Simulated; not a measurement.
## The substitutional impurity Se_N in Al3GaN4 (Pm) at charge 0

One charge state (0) of a substitutional impurity in Al3GaN4 (Pm), run in a cell of 32 host atoms with 1 N taken out and 1 Se put in.

Method: plane-wave PAW DFT, r2SCAN; relaxation and single points of a defect supercell.

### Step 1. Starting point

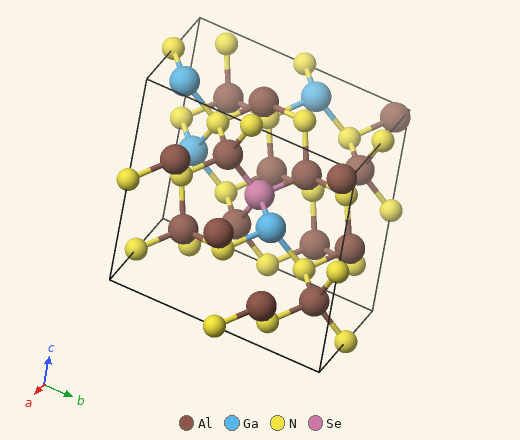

Start, viewed slightly off an axis; aluminium brown, gallium blue, nitrogen yellow, selenium pink. Some periodic images of atoms are drawn too.

The cell holds 32 atoms: 12 Al, 4 Ga, 15 N and 1 Se. Its edges and angles: a = 8.028 Å, b = 8.024 Å, c = 8.028 Å, α = 102.2°, β = 134.2°, γ = 95.2°. It derives from Al3GaN4 (space group Pm). Nearest the centre at fractional (0.663, 0.475, 0.812): Se31 at 0.00 Å, Al3 at 1.89 Å, Al1 at 1.89 Å, Al12 at 1.90 Å, Ga16 at 1.94 Å, N27 at 3.05 Å, N25 at 3.05 Å, N20 at 3.07 Å.

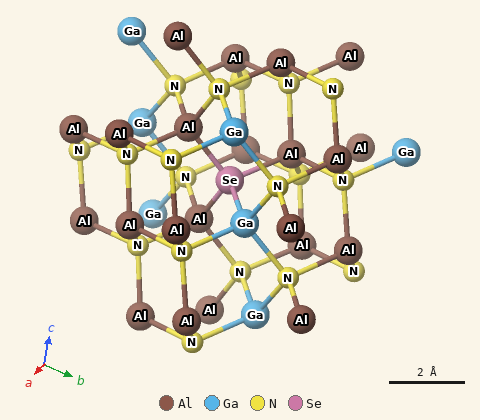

The atoms within 5 Å of the centre.

Known beforehand: the electronic dielectric constant, (4.98, 4.78, 4.79), and the static one, (9.91, 8.59, 8.63), computed on the host (DFPT, PBEsol, on the r2SCAN cell), and a cell off the functional's own equilibrium shifts the ionic part.

The cell's shortest repeat is 6.2 Å.

The run is spin-polarised, with the moment locked to 1 μB.

### Step 2. Geometry, r2SCAN

Random displacements of about 0.08 Å break the site symmetry at the start, so that the relaxation can reach a distorted minimum if there is one. Forces are taken on a 2×2×2 shifted mesh. The electron count is odd, so at least one spin is unpaired; this run locks the moment at 1 μB.

Input file q0_M1.relax/input.yaml:

```yaml
crystal:
  lattice:
    - [-5.04122514, 3.12487158, 5.41018684]
    - [5.03464846, -3.12487158, 5.41031311]
    - [5.04122514, 3.12487158, -5.41018684]
  atoms:
    - { symbol: Al, position: [0.33362917, 0.33372979, 0.50010062] }
    - { symbol: Al, position: [0.33362917, 0.83372979, 0.00010062] }
    - { symbol: Al, position: [0.83362917, 0.33372979, 0.00010062] }
    - { symbol: Al, position: [0.83362917, 0.83372979, 0.50010062] }
    - { symbol: Al, position: [0.16745423, 0.4177931, 0.75033886] }
    - { symbol: Al, position: [0.16745423, 0.9177931, 0.25033886] }
    - { symbol: Al, position: [0.66745423, 0.4177931, 0.25033886] }
    - { symbol: Al, position: [0.66745423, 0.9177931, 0.75033886] }
    - { symbol: Al, position: [0.16581783, 0.16631332, 0.0004955] }
    - { symbol: Al, position: [0.16581783, 0.66631332, 0.5004955] }
    - { symbol: Al, position: [0.66581783, 0.16631332, 0.5004955] }
    - { symbol: Al, position: [0.66581783, 0.66631332, 0.0004955] }
    - { symbol: Ga, position: [0.33310838, 0.08287302, 0.74976464] }
    - { symbol: Ga, position: [0.33310838, 0.58287302, 0.24976464] }
    - { symbol: Ga, position: [0.83310838, 0.08287302, 0.24976464] }
    - { symbol: Ga, position: [0.83310838, 0.58287302, 0.74976464] }
    - { symbol: "N", position: [0.33315521, 0.38851059, 0.05535538] }
    - { symbol: "N", position: [0.33315521, 0.88851059, 0.55535538] }
    - { symbol: "N", position: [0.83315521, 0.38851059, 0.55535538] }
    - { symbol: "N", position: [0.83315521, 0.88851059, 0.05535538] }
    - { symbol: "N", position: [0.33356527, 0.14489514, 0.31132988] }
    - { symbol: "N", position: [0.33356527, 0.64489514, 0.81132988] }
    - { symbol: "N", position: [0.83356527, 0.14489514, 0.81132988] }
    - { symbol: "N", position: [0.83356527, 0.64489514, 0.31132988] }
    - { symbol: "N", position: [0.17034462, 0.23305709, 0.56271247] }
    - { symbol: "N", position: [0.17034462, 0.73305709, 0.06271247] }
    - { symbol: "N", position: [0.67034462, 0.23305709, 0.06271247] }
    - { symbol: "N", position: [0.67034462, 0.73305709, 0.56271247] }
    - { symbol: "N", position: [0.16292579, 0.47462795, 0.31170215] }
    - { symbol: "N", position: [0.16292579, 0.97462795, 0.81170215] }
    - { symbol: Se, position: [0.66292579, 0.47462795, 0.81170215] }
    - { symbol: "N", position: [0.66292579, 0.97462795, 0.31170215] }
  host:
    repeats: [1, 1, 1]
    atoms:
      - { symbol: Al, position: [0.33362917, 0.33372979, 0.50010062] }
      - { symbol: Al, position: [0.33362917, 0.83372979, 0.00010062] }
      # ... 30 more atoms of the perfect host
basis:
  ecutwfc: 500
  xc_grid: 2
hamiltonian:
  xc: r2scan
  pseudopotentials: { kind: paw, paw: { folder: soft_1 } }
kpoints:
  mp_grid: { grid: [2, 2, 2], shift: [0.5, 0.5, 0.5] }
magnetization:
  spin_polarized: true
  initial_magnetization: 1
  spin_locking: { lock_magnetization: hard }
scf:
  occupations: { method: fixed }
  max_iter: 100
output:
  forces: true
  charged_corrections:
    epsilon: [4.98, 4.78, 4.79]
    static_epsilon: [9.91, 8.59, 8.63]
    defect_position: [0.662926, 0.474628, 0.811702]
relax:
  f_tol: 0.02
  max_steps: 80
  random_displacement: { amplitude: 0.08, seed: 1806 }
checkpoint:
  write: "../q0_M1.relax.run"
  compress: false
  write_wavefunctions: true
  write_every: 100000
```

Command:

```bash
dft run input.yaml --threads 4 --pin off --max-ram 15073MiB --backend cpu --events-out ev --progress --plain --runs-dir out
```

Numbers of over 12 decimals in the logs are rounded to 6 here.

The log of the run:

```text
[... repeated set-up lines and file paths are left out, and long positions are rounded to six places ...]
Warning: This run holds its total moment fixed (magnetization.spin_locking.lock_magnetization: hard) and mixes its density by anderson or broyden (scf.mixing.algorithm, typed or taken by auto). [...]
Engine: dft, x86_64-unknown-linux-gnu
Pseudopotentials: kind: paw
Pseudopotential: Al, paw, valence charge 3, recommended cutoff 500 eV (meta_gga), soft_1/Al.paw
Pseudopotential: Ga, paw, valence charge 13, recommended cutoff 500 eV (meta_gga), soft_1/Ga.paw
Pseudopotential: N, paw, valence charge 5, recommended cutoff 500 eV (meta_gga), soft_1/N.paw
Pseudopotential: Se, paw, valence charge 16, recommended cutoff 500 eV (meta_gga), soft_1/Se.paw
Functional definition: r2SCAN
  parameter k0 = 0.174
  parameter k1 = 0.065
  parameter a1 = 4.9479
  exchange = r2scan_x(k0 = k0, k1 = k1, a1 = a1)
  correlation = r2scan_c
Crystal: 32 atoms, lattice volume = 340.692 Å³
Basis set: ecut = 500 eV, 8651 PW (Γ), exchange–correlation on 120×120×120 points (8 copies of the dense FFT grid, shifted against one another)
Bands: 122, of which v1, the nominal top of the filled ones, is band 90 counted from 1 (89 counted from 0)
Symmetry: 1 space group operations
k-points: 4 of 8 (time reversal used)
Non-local potential: Al, projectors of the file, l = 0: 2, l = 1: 2, l = 2: 1
Non-local potential: Ga, projectors of the file, l = 0: 2, l = 1: 2, l = 2: 3, l = 3: 1
Non-local potential: N, projectors of the file, l = 0: 2, l = 1: 2, l = 2: 1
Non-local potential: Se, projectors of the file, l = 0: 2, l = 1: 2, l = 2: 3, l = 3: 1
PAW form: soft (Blöchl's): semilocal exchange-correlation on the pseudo side does not see the compensation charge
PAW frozen core: Al, regenerated for the run's functional (the file was generated under x = pbe(κ = 0.804, μ = 0.219515), c = pbe(β = 0.066725))
PAW frozen core: Ga, regenerated for the run's functional (the file was generated under x = pbe(κ = 0.804, μ = 0.219515), c = pbe(β = 0.066725))
PAW frozen core: N, regenerated for the run's functional (the file was generated under x = pbe(κ = 0.804, μ = 0.219515), c = pbe(β = 0.066725))
PAW frozen core: Se, regenerated for the run's functional (the file was generated under x = pbe(κ = 0.804, μ = 0.219515), c = pbe(β = 0.066725))
PAW one-centre angular grid: Al, 302 points (default); XC on 160 Gauss nodes
PAW one-centre angular grid: Ga, 590 points (default); XC on 160 Gauss nodes
PAW one-centre angular grid: N, 302 points (default); XC on 160 Gauss nodes
PAW one-centre angular grid: Se, 590 points (default); XC on 160 Gauss nodes
Initial density: superposition of atomic densities (chi_scale 0.1, normalization cell, long waves kept (reshape's long-wave potential 0.24 eV rms))
Starting moments: Σ|m| = 1 μB on 32 of 32 sites
Initial wavefunctions: pseudopotential atomic-orbital guess
Functional: x = r2scan, c = r2scan; τ floored in thin density (d = 2e-4 eV/Å³)
SCF iter   1: F=—  HF=-32935.829651 eV  |F-HF|=—  |Δ(HF+E_count)|=         —  Δρ=6.55e-2 (↑6.31e-2 ↓6.55e-2)  dr2=5.99e1  dr2_τ=1.73e0  dr2_m=3.20e-2  M=1.000 μB ∫|m|=1.009 μB  β_m=1.20  ethr=3.10e-3  ⟨swp⟩=4.4  Hψ=3335  notcnv=0  defer=232
preconditioner: auto → Resta (q_TF=auto, 2.451 Å⁻¹)  ε∞=3.5  [insulator: Δε(μ)=0.079 eV  Ē_g=16.672 eV  n_scr=88 (ndim 8)  ℏωp=26.2 eV  f_vac=0.000  ε∞_Penn≈3.5]
spin=Collinear: Resta preconditioning applied to the charge; magnetization (m = ρ↑ − ρ↓) channel mixes plain (no charge-response kernel on spin).
SCF iter   2: F=—  HF=-32924.830165 eV  |F-HF|=—  |Δ(HF+E_count)|=    1.10e1  Δρ=3.69e-2 (↑3.69e-2 ↓3.64e-2)  dr2=1.84e1  dr2_τ=1.24e-1  dr2_m=7.69e-3  M=1.000 μB ∫|m|=1.051 μB  β_m=1.20  ethr=3.10e-3  ⟨swp⟩=2.8  Hψ=1766  notcnv=0  defer=237  κ⁻¹=1.0e0(r=1)
SCF iter   3: F=—  HF=-32922.894729 eV  |F-HF|=—  |Δ(HF+E_count)|=    1.94e0  Δρ=1.84e-2 (↑1.78e-2 ↓1.84e-2)  dr2=2.98e0  dr2_τ=2.27e-2  dr2_m=2.93e-3  M=1.000 μB ∫|m|=1.100 μB  β_m=1.20  ethr=3.10e-3  ⟨swp⟩=2.6  Hψ=1613  notcnv=0  defer=234  κ⁻¹=7.2e-2(r=2)
SCF iter   4: F=—  HF=-32922.929965 eV  |F-HF|=—  |Δ(HF+E_count)|=   3.52e-2  Δρ=1.07e-2 (↑1.07e-2 ↓1.06e-2)  dr2=8.62e-1  dr2_τ=1.04e-2  dr2_m=4.34e-4  M=1.000 μB ∫|m|=1.075 μB  β_m=1.20  ethr=1.67e-3  ⟨swp⟩=2.4  Hψ=1224  notcnv=0  defer=234  κ⁻¹=1.0e-2(r=3)
SCF iter   5: F=—  HF=-32922.927088 eV  |F-HF|=—  |Δ(HF+E_count)|=   2.88e-3  Δρ=2.19e-3 (↑2.19e-3 ↓2.14e-3)  dr2=4.22e-2  dr2_τ=4.56e-4  dr2_m=5.15e-4  M=1.000 μB ∫|m|=1.057 μB  β_m=1.20  ethr=4.81e-4  ⟨swp⟩=2.2  Hψ=1467  notcnv=0  defer=237  κ⁻¹=4.0e-4(r=4)
SCF iter   6: F=—  HF=-32922.937983 eV  |F-HF|=—  |Δ(HF+E_count)|=   1.09e-2  Δρ=1.35e-3 (↑1.27e-3 ↓1.35e-3)  dr2=1.43e-2  dr2_τ=1.10e-4  dr2_m=1.54e-4  M=1.000 μB ∫|m|=1.062 μB  β_m=1.20  ethr=2.36e-5  ⟨swp⟩=2.5  Hψ=1641  notcnv=0  defer=242  κ⁻¹=2.4e-4(r=5)
SCF iter   7: F=—  HF=-32922.942387 eV  |F-HF|=—  |Δ(HF+E_count)|=   4.40e-3  Δρ=5.74e-4 (↑5.65e-4 ↓5.74e-4)  dr2=2.16e-3  dr2_τ=1.53e-5  dr2_m=4.99e-5  M=1.000 μB ∫|m|=1.064 μB  β_m=1.20  ethr=8.01e-6  ⟨swp⟩=3.0  Hψ=1476  notcnv=0  defer=244  κ⁻¹=4.5e-5(r=6)
SCF iter   8: F=—  HF=-32922.943249 eV  |F-HF|=—  |Δ(HF+E_count)|=   8.62e-4  Δρ=2.58e-4 (↑2.54e-4 ↓2.58e-4)  dr2=5.65e-4  dr2_τ=4.47e-6  dr2_m=7.18e-6  M=1.000 μB ∫|m|=1.062 μB  β_m=1.20  ethr=1.20e-6  ⟨swp⟩=2.0  Hψ=1562  notcnv=0  defer=244  κ⁻¹=1.1e-5(r=7)
SCF iter   9: F=—  HF=-32922.943257 eV  |F-HF|=—  |Δ(HF+E_count)|=   8.11e-6  Δρ=1.06e-4 (↑9.68e-5 ↓1.06e-4)  dr2=1.25e-4  dr2_τ=7.32e-7  dr2_m=1.77e-6  M=1.000 μB ∫|m|=1.061 μB  β_m=1.20  ethr=3.16e-7  ⟨swp⟩=2.0  Hψ=1453  notcnv=0  defer=244  κ⁻¹=2.2e-6(r=8)
SCF iter  10: F=—  HF=-32922.943267 eV  |F-HF|=—  |Δ(HF+E_count)|=   1.04e-5  Δρ=4.51e-5 (↑3.88e-5 ↓4.51e-5)  dr2=1.65e-5  dr2_τ=1.65e-7  dr2_m=7.88e-7  M=1.000 μB ∫|m|=1.061 μB  β_m=1.20  ethr=6.98e-8  ⟨swp⟩=2.0  Hψ=1461  notcnv=0  defer=244  κ⁻¹=1.8e-6(r=8)
SCF iter  11: F=—  HF=-32922.943279 eV  |F-HF|=—  |Δ(HF+E_count)|=   1.17e-5  Δρ=2.45e-5 (↑2.45e-5 ↓2.42e-5)  dr2=4.56e-6  dr2_τ=4.51e-8  dr2_m=7.48e-8  M=1.000 μB ∫|m|=1.061 μB  β_m=1.20  ethr=5.59e-9  ⟨swp⟩=4.2  Hψ=2650  notcnv=0  κ⁻¹=2.1e-6(r=8)
SCF iter  12: F=-32922.943283 eV  HF=-32922.943281 eV  |F-HF|=1.23e-6  |Δ(HF+E_count)|=   2.44e-6  Δρ=1.70e-5 (↑1.65e-5 ↓1.70e-5)  dr2=2.10e-6  dr2_τ=1.80e-8  dr2_m=5.09e-9  M=1.000 μB ∫|m|=1.061 μB  ethr=2.55e-9  ⟨swp⟩=3.4  Hψ=2403  notcnv=0
SCF 1 converged in 12 iterations: F = -32922.943283 eV  dr2 = 2.10e-6
[...]
SCF iter   2: F=-32934.617534 eV  HF=-32934.617534 eV  |F-HF|=4.90e-9  |Δ(HF+E_count)|=  1.89e-10  Δρ=2.90e-6 (↑2.90e-6 ↓2.82e-6)  dr2=8.77e-8  dr2_τ=3.97e-10  dr2_m=9.21e-11  M=1.000 μB ∫|m|=1.089 μB  ethr=5.59e-11  ⟨swp⟩=2.0  Hψ=2493  notcnv=0
SCF 9 converged in 2 iterations: F = -32934.617534 eV  dr2 = 8.77e-8
relax step   9: F+E_penalty+E_count = -32934.61753445 eV  Δ(F+E_penalty+E_count) = -2.165e-8 eV  max|allowed force component| = 8.330e-3 eV/Å  Δτ_max = 0.0000 Å  (2 SCF iters, accepted)
NSCF: frozen V_eff on 4 k-points
the band table was solved once a step of the walk had ended and its energy, with any forces and stress, was formed, with the checks that follow a solve (5257 applications of the Hamiltonian). They found nothing against the state; [...]
iter 1 solved again at ethr=4.90e-11 eV; its pass at ethr=3.10e-3 eV (dr2=8.76e-8 eV) is discarded
SCF iter   1: F=—  HF=-32934.617534 eV  |F-HF|=—  |Δ(HF+E_count)|=         —  Δρ=2.90e-6 (↑2.90e-6 ↓2.82e-6)  dr2=8.76e-8  dr2_τ=3.98e-10  dr2_m=9.27e-11  M=1.000 μB ∫|m|=1.089 μB  β_m=1.20  ethr=4.90e-11  ⟨swp⟩=1.0  Hψ=2736  notcnv=0
SCF iter   2: F=-32934.617534 eV  HF=-32934.617534 eV  |F-HF|=7.64e-10  |Δ(HF+E_count)|=   1.93e-9  Δρ=2.12e-6 (↑2.10e-6 ↓2.12e-6)  dr2=4.99e-8  dr2_τ=2.10e-10  dr2_m=3.85e-12  M=1.000 μB ∫|m|=1.089 μB  ethr=4.89e-11  ⟨swp⟩=2.0  Hψ=1724  notcnv=0
SCF 10 converged in 2 iterations: F = -32934.617534 eV  dr2 = 4.99e-8
NSCF: frozen V_eff on 4 k-points
the band table was solved once a step of the walk had ended and its energy, with any forces and stress, was formed, with the checks that follow a solve (3707 applications of the Hamiltonian). They found nothing against the state; [...]
SCF converged after 2 iterations
Stability not checked: this state was not tested for a lower state beside it, because the mixer in use, unlike msr1, does not test its closes by its own steps (another_mixer; see scf.mixing.algorithm and scf.lower_state_search)
Magnetization: 1.0000 μB (90.0000 up, 89.0000 down)
Absolute magnetization: 1.0932 μB (∫|ρ↑−ρ↓|, with the PAW one-centre terms)
Spin contamination: 0.0036 ħ² per cell (⟨S²⟩ above its minimum at these occupations)
Per-site moments (μB) at R_I (Å): [(0.032555, 0.768058), (0.00026194, 0.761756), (0.032540, 0.768029), [... 29 left out ...]
Free energy (F): -32934.617534 eV
Harris-Foulkes:  -32934.617534 eV  (|F-HF|=7.64e-10)
Internal energy: -32934.617534 eV  (E = F + TS)
E sigma→0 (E₀):  -32934.617534 eV
Fermi energy:    11.742413 (↑ 11.742413, ↓ 8.584272) eV
--- Per-component energies (eV) ---
  E_band       = -262.125615
  E_kinetic    = 2868.816058
  E_local      = -12828.037901  (includes V_loc(G=0)·N_el)
  E_nonlocal   = -74.739602
  E_hartree    = 6976.596235
  E_xc         = -1652.211288
  E_vxc        = -2004.083209  (∫ρ·V_xc dr)
  E_paw        = -17839.225377  (= ΣΔE_a)
  E_vpaw       = -2283.611862  (= ΣTr[D̂ρ^β])
  E_aug_tail   = 0.000201  (compensation charges beyond the density's cutoff)
  E_vtau       = 106.336813  (kinetic-family band-sum trace: ∫τ·v_τ [+ j·A + Jᵃ·Aᵃ] dr)
  E_ewald      = -10380.274070
  E_core_change = -5.541791  (= ΣΔE_core)
  E_smearing   = -0.000000  (= −TS)
  E_closure    = -0.000000  (closes the sum)
  Σ components = -32934.617534   (vs F -32934.617534, Δ=0.00e0)
--- Forces (eV/Å), atoms counted from 1 ---
  atom   1  Al     0.00146529     0.00830872    -0.00141614
  atom   2  Al     0.00303017    -0.00057394     0.00140836
  atom   3  Al    -0.00064196    -0.00587730    -0.00129010
  atom   4  Al     0.00319396     0.00057517     0.00074663
  atom   5  Al     0.00136615     0.00056997     0.00135113
  atom   6  Al    -0.00077091     0.00003975     0.00043818
  atom   7  Al     0.00071517     0.00200834     0.00017067
  atom   8  Al    -0.00080325     0.00055610     0.00037525
  atom   9  Al    -0.00220499     0.00100257     0.00283920
  atom  10  Al     0.00091041     0.00019443    -0.00267995
  atom  11  Al    -0.00185389    -0.00147169     0.00155383
  atom  12  Al    -0.00017047    -0.00036440    -0.00389638
  atom  13  Ga    -0.00150488    -0.00002281    -0.00649475
  atom  14  Ga    -0.00027595    -0.00008994     0.00569990
  atom  15  Ga     0.00256907     0.00021694     0.00360726
  atom  16  Ga    -0.00032270     0.00126441    -0.00606547
  atom  17  N      0.00254992    -0.00146571    -0.00221902
  atom  18  N     -0.00166822     0.00073705     0.00094860
  atom  19  N      0.00301147    -0.00145401    -0.00325616
  atom  20  N      0.00272841    -0.00098919    -0.00001759
  atom  21  N      0.00077416     0.00446834    -0.00069333
  atom  22  N     -0.00572442     0.00256714     0.00050207
  atom  23  N      0.00233325    -0.00416759    -0.00208481
  atom  24  N     -0.00457868    -0.00150110     0.00065007
  atom  25  N     -0.00021913    -0.00452803     0.00276085
  atom  26  N     -0.00240117    -0.00036989    -0.00080147
  atom  27  N     -0.00020995     0.00299087     0.00228880
  atom  28  N     -0.00042571    -0.00198471     0.00205378
  atom  29  N      0.00253699     0.00007015    -0.00717358
  atom  30  N     -0.00218346    -0.00029581     0.00089899
  atom  31  Se    -0.00310612    -0.00158586     0.00314167
  atom  32  N     -0.00134670     0.00066538     0.00579020
  max |Σ_I F_I| component: 3.23e-3 eV/Å
--- Band table (eV; the first three rows and the last of 8) ---
  k-point 0 ↑: bands = ["-38.4790", "-38.4668", "-38.4505", "-38.4293", [... 114 left out ...] "18.5550", "18.8135", "18.9031", "19.0575"]
  k-point 1 ↑: bands = ["-38.4790", "-38.4668", "-38.4505", "-38.4293", [... 114 left out ...] "18.7636", "18.8888", "19.0167", "19.1083"]
  [... further k-points left out ...]
--- Relaxed structure (9 steps of the walk, 9 accepted, 0 SCFs on fresh bases) ---
  F+E_penalty+E_count = -32934.61753445 eV   max|allowed force component| = 8.330e-3 eV/Å
  atoms:
    - { symbol: Al, position: [0.259872, 0.293974, 0.428480] }
    - { symbol: Al, position: [0.334116, 0.841515, 0.004237] }
    - { symbol: Al, position: [0.864603, 0.293980, 0.033223] }
    - { symbol: Al, position: [0.836419, 0.841510, 0.506540] }
    - { symbol: Al, position: [0.172211, 0.418496, 0.754124] }
    - { symbol: Al, position: [0.164039, 0.911448, 0.245257] }
    - { symbol: Al, position: [0.663512, 0.418505, 0.245431] }
    - { symbol: Al, position: [0.665334, 0.911437, 0.746550] }
    - { symbol: Al, position: [0.166699, 0.162409, -0.005162] }
    - { symbol: Al, position: [0.164876, 0.668076, 0.502325] }
    - { symbol: Al, position: [0.667355, 0.164444, 0.496247] }
    - { symbol: Al, position: [0.663593, 0.702932, 0.038469] }
    - { symbol: Ga, position: [0.331861, 0.080032, 0.747333] }
    - { symbol: Ga, position: [0.331169, 0.581481, 0.249471] }
    - { symbol: Ga, position: [0.838787, 0.090355, 0.250727] }
    - { symbol: Ga, position: [0.857849, 0.594917, 0.736246] }
    - { symbol: N, position: [0.331685, 0.389386, 0.056864] }
    - { symbol: N, position: [0.333072, 0.887959, 0.554028] }
    - { symbol: N, position: [0.836373, 0.385517, 0.548316] }
    - { symbol: N, position: [0.832883, 0.889694, 0.055971] }
    - { symbol: N, position: [0.333084, 0.131474, 0.298189] }
    - { symbol: N, position: [0.325663, 0.650411, 0.813519] }
    - { symbol: N, position: [0.832422, 0.131465, 0.797520] }
    - { symbol: N, position: [0.836014, 0.650405, 0.323866] }
    - { symbol: N, position: [0.169642, 0.230355, 0.572309] }
    - { symbol: N, position: [0.176745, 0.734551, 0.065030] }
    - { symbol: N, position: [0.657209, 0.230357, 0.059887] }
    - { symbol: N, position: [0.668689, 0.734521, 0.556976] }
    - { symbol: N, position: [0.166411, 0.484133, 0.316845] }
    - { symbol: N, position: [0.163709, 0.974459, 0.809893] }
    - { symbol: Se, position: [0.658660, 0.468523, 0.809010] }
    - { symbol: N, position: [0.665753, 0.972194, 0.305581] }
```

Run time: 2 min. Hardware: 4 threads of Intel Xeon Platinum 8488C (Sapphire Rapids), shared host; peak memory 1.9 GiB.

(Continued in part 2 of 2.)

[Logs are printed without paths, hosts, clocks, repeated set-up lines and the standing remarks that a program may print on its own settings, such as how far it seeks lower states.]

[Hosts, paths, dates, database ids (printed as entryN), source tags and the programs' standing remarks are cut or masked in the printed files.]

[A defect's name tells the site on which it was built; relaxed atoms can leave that site.]

[For some hosts the program warned that the k-mesh of the response run may be too coarse for force constants and the static dielectric constant; such warnings are not shown here.]
